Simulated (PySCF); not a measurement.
# C2H4OS (thioacetic acid): SVWN5/def2-SVP

What is the energy change on altering one bond length of C2H4OS (thioacetic acid) at SVWN5/def2-SVP? The job is set up through a Python script.

The results are computed with PySCF 2.14.0.

2 further runs of the same task are left out: 2 set aside as unsound or not needed.

## 1. The system as given

C2H4OS: 8 atoms, total charge 0, spin state singlet. SMILES: `CC(=O)S`. The shape is that of a PBE0-D4/def2-TZVP optimisation. This is one conformer, not always the lowest.

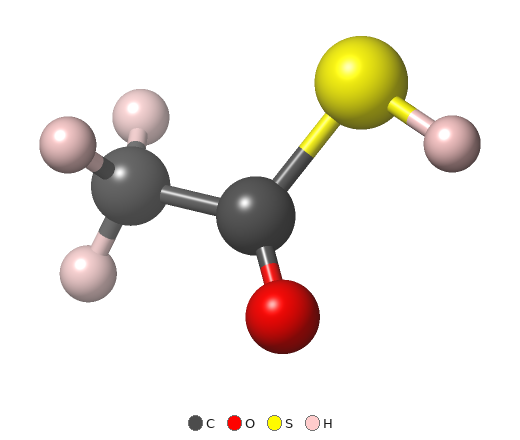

The structure, seen from a chosen angle (carbon dark grey, oxygen red, sulfur yellow, hydrogen pink).

## 2. A single-point energy at SVWN5/def2-SVP

The input, input.xyz:

```xyz
8

C      0.009370     1.055190    -0.001860
C      0.278630    -0.411990    -0.177640
O      1.155120    -0.860900    -0.857880
S     -0.880520    -1.440710     0.717560
H      0.927940     1.610960    -0.185020
H     -0.384160     1.280630     0.989940
H     -0.737970     1.359090    -0.739990
H     -0.368420    -2.592290     0.254890
```

The input, job.py:

```python
# CC(=O)S
from pyscf import gto, dft

molecule = gto.M(
    atom='input.xyz',
    max_memory=1860,
    charge=0,
    spin=0,
    basis='def2-svp',
    verbose=4,
)

myscf = dft.RKS(molecule, xc='svwn')
myscf.grids.level = 5
myscf.conv_tol = 1e-10
myscf.kernel()
if not myscf.converged:
    myscf = myscf.newton().run(myscf.mo_coeff, myscf.mo_occ)

e_final = myscf.e_tot
print('E = %.10f Eh' % e_final)
```

Run with:

```sh
OMP_NUM_THREADS=1 python job.py
```

Log:

```text
PySCF version 2.14.0

[INPUT] num. atoms = 8
[INPUT] num. electrons = 40
[INPUT] charge = 0
[INPUT] spin (= nelec alpha-beta = 2S) = 0
[INPUT] symmetry False subgroup None
[INPUT] Mole.unit = angstrom
[INPUT] Symbol           X                Y                Z      unit          X                Y                Z       unit  Magmom
[INPUT]  1 C      0.009370000000   1.055190000000  -0.001860000000 AA    0.017706733787   1.994020109380  -0.003514890592 Bohr   0.0
[INPUT]  2 C      0.278630000000  -0.411990000000  -0.177640000000 AA    0.526534390088  -0.778548266060  -0.335690948768 Bohr   0.0
[INPUT]  3 O      1.155120000000  -0.860900000000  -0.857880000000 AA    2.182860441008  -1.626865220638  -1.621158247742 Bohr   0.0
[INPUT]  4 S     -0.880520000000  -1.440710000000   0.717560000000 AA   -1.663941647202  -2.722547324922   1.355991877943 Bohr   0.0
[INPUT]  5 H      0.927940000000   1.610960000000  -0.185020000000 AA    1.753552460029   3.044273197629  -0.349637127567 Bohr   0.0
[INPUT]  6 H     -0.384160000000   1.280630000000   0.989940000000 AA   -0.725957188013   2.420039966902   1.870715479752 Bohr   0.0
[INPUT]  7 H     -0.737970000000   1.359090000000  -0.739990000000 AA   -1.394561188145   2.568307878635  -1.398378434917 Bohr   0.0
[INPUT]  8 H     -0.368420000000  -2.592290000000   0.254890000000 AA   -0.696212898812  -4.898718135449   0.481672291890 Bohr   0.0

nuclear repulsion = 154.200136391002
number of shells = 38
number of NR pGTOs = 136
number of NR cGTOs = 80
basis = def2-svp
ecp = {}

******** <class 'pyscf.dft.rks.RKS'> ********
method = RKS
initial guess = minao
damping factor = 0
level_shift factor = 0
DIIS = <class 'pyscf.scf.diis.CDIIS'>
diis_start_cycle = 1
diis_space = 8
diis_damp = 0
SCF conv_tol = 1e-10
SCF conv_tol_grad = None
SCF max_cycles = 50
direct_scf = True
direct_scf_tol = 1e-13
XC library pyscf.dft.libxc version 7.0.0
    S. Lehtola, C. Steigemann, M. J.T. Oliveira, and M. A.L. Marques.,  SoftwareX 7, 1–5 (2018)
XC functionals = svwn
    P. A. M. Dirac.,  Math. Proc. Cambridge Philos. Soc. 26, 376 (1930)
    F. Bloch.,  Z. Phys. 57, 545 (1929)
    S. H. Vosko, L. Wilk, and M. Nusair.,  Can. J. Phys. 58, 1200 (1980)
radial grids:
    Treutler-Ahlrichs [JCP 102, 346 (1995); DOI:10.1063/1.469408] (M4) radial grids

becke partition: Becke, JCP 88, 2547 (1988); DOI:10.1063/1.454033
pruning grids: <function nwchem_prune>
grids dens level: 5
symmetrized grids: False
atomic radii adjust function: <function treutler_atomic_radii_adjust>
small_rho_cutoff = 0
Set gradient conv threshold to 1e-05
Initial guess from minao.
tot grids = 266144
init E= -549.462792362366
  HOMO = -0.293718969465194  LUMO = -0.110869109525748  gap/eV = 4.97560
cycle= 1 E= -549.023028139632  delta_E= 0.44  |g|= 0.835  |ddm|=    3
  HOMO = -0.0757437963484064  LUMO = -0.0169036289724298  gap/eV = 1.60112
cycle= 2 E= -547.469928055664  delta_E= 1.55  |g|= 2.69  |ddm|= 4.32
  HOMO = -0.204767070648708  LUMO = -0.04717809037933  gap/eV = 4.28821
cycle= 3 E= -549.134682788729  delta_E= -1.66  |g|= 0.335  |ddm|= 3.94
  HOMO = -0.2217407219248  LUMO = -0.0526008058091647  gap/eV = 4.60253
cycle= 4 E= -549.160154306311  delta_E= -0.0255  |g|= 0.182  |ddm|= 0.65
  HOMO = -0.229479117522498  LUMO = -0.0661884529760983  gap/eV = 4.44337
cycle= 5 E= -549.168119012355  delta_E= -0.00796  |g|= 0.0538  |ddm|= 0.218
  HOMO = -0.223380399656235  LUMO = -0.0581060787865431  gap/eV = 4.49734
cycle= 6 E= -549.16875455802  delta_E= -0.000636  |g|= 0.0181  |ddm|= 0.0698
  HOMO = -0.224315131611124  LUMO = -0.0592023030187461  gap/eV = 4.49295
cycle= 7 E= -549.168858724775  delta_E= -0.000104  |g|= 0.00538  |ddm|= 0.0308
  HOMO = -0.22476381821332  LUMO = -0.05944105164044  gap/eV = 4.49866
cycle= 8 E= -549.168865445976  delta_E= -6.72e-06  |g|= 0.000959  |ddm|= 0.00725
  HOMO = -0.224794249236893  LUMO = -0.0594510191274904  gap/eV = 4.49922
cycle= 9 E= -549.168865654826  delta_E= -2.09e-07  |g|= 0.00035  |ddm|= 0.00136
  HOMO = -0.224805985587742  LUMO = -0.0594530575895527  gap/eV = 4.49948
cycle= 10 E= -549.168865686689  delta_E= -3.19e-08  |g|= 5.73e-05  |ddm|= 0.000507
  HOMO = -0.224806421688869  LUMO = -0.0594532993630561  gap/eV = 4.49949
cycle= 11 E= -549.168865687684  delta_E= -9.95e-10  |g|= 9.63e-06  |ddm|= 0.000106
  HOMO = -0.224806189320129  LUMO = -0.0594533356529978  gap/eV = 4.49948
cycle= 12 E= -549.168865687715  delta_E= -3.1e-11  |g|= 2.1e-06  |ddm|= 1.51e-05
  HOMO = -0.22480661550714  LUMO = -0.05945373473654  gap/eV = 4.49948
Extra cycle  E= -549.16886568771  delta_E= 4.43e-12  |g|= 5.05e-06  |ddm|= 1.12e-05
converged SCF energy = -549.16886568771
E = -549.1688656877 Eh
```

It took 17 s on 1 thread of Arm Neoverse V1, shared host; peak memory 0.26 GiB.

## 3. The distorted shape at the same level

The input, run.py:

```python
from pyscf import gto, dft

system = gto.M(
    atom='''
C       -0.071407       1.495339       0.050873
C        0.278630      -0.411990      -0.177640
O        1.155120      -0.860900      -0.857880
S       -0.880520      -1.440710       0.717560
H        0.847163       2.051109      -0.132287
H       -0.464937       1.720779       1.042673
H       -0.818747       1.799239      -0.687257
H       -0.368420      -2.592290       0.254890
''',
    charge=0,
    verbose=3,
    basis='def2-svp',
    spin=0,
    max_memory=1860,
)

calc0 = dft.RKS(system)
calc0.xc = 'svwn'
calc0.grids.level = 5
calc0.conv_tol = 1e-10
calc0.kernel()
if not calc0.converged:
    calc0 = calc0.newton().run(calc0.mo_coeff, calc0.mo_occ)

etot = calc0.e_tot
print('E(%s) = %.9f' % ('SVWN5', etot))
```

Run with:

```sh
OMP_NUM_THREADS=1 python run.py
```

Log:

```text
converged SCF energy = -549.11877617453
E(SVWN5) = -549.118776175
```

Wall time 11 s (1 thread of Arm Neoverse V1, shared host); peak memory 0.26 GiB.

## 4. Outcome

At SVWN5/def2-SVP:

```
                                                         quantity          value
                                        first shape: total energy  -549.16887 Eh
                                       first shape: dipole moment         1.50 D
                                         first shape: HOMO energy       -6.12 eV
                                         first shape: LUMO energy       -1.62 eV
                                       first shape: HOMO–LUMO gap        4.50 eV
                                    distorted shape: total energy  -549.11878 Eh
                                   distorted shape: dipole moment         1.24 D
                                     distorted shape: HOMO energy       -6.24 eV
                                     distorted shape: LUMO energy       -1.80 eV
                                   distorted shape: HOMO–LUMO gap        4.43 eV
energy change with the C1–C2 bond stretched from 1.502 to 1.953 Å       1.363 eV
```

**Reading.** With the C1–C2 bond stretched from 1.502 to 1.953 Å the energy rises by 1.36 eV (31 kcal/mol). The first shape isn't relaxed at this level, so the change isn't measured from a minimum. Mulliken charges (distorted shape) run from -0.22 on C1 to +0.11 on H8.
